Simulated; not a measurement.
# Structure of TlCl

TlCl in the cubic space group Pm3̄m, a = 3.694 Å. The picture shows the structure after relaxing cell and atoms with LDA.

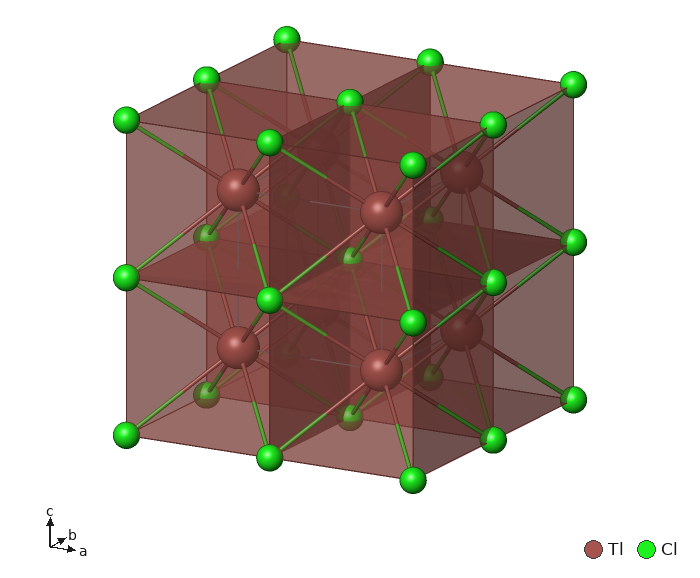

The Tl atoms sit inside the shaded polyhedra. Thin lines mark the conventional cell. Atoms beyond the cell are drawn where they complete the neighbours of those inside.

Around each Tl lie eight Cl, at the corners of a regular cube, 3.20 Å away. The TlCl₈ cubes share faces, edges and corners with one another. Each Cl is bound to eight Tl. Taken together, the bonds run through the whole crystal in three dimensions.

With 1 formula unit in a cell of 50.4 Å³ the density is 7.90 g/cm³.

Measured cost: 2 s on 2 threads of Arm Neoverse V1, shared host (cell relaxation, LDA, TlCl, 2 atoms, k-mesh 8×8×8, cutoff 420 eV).
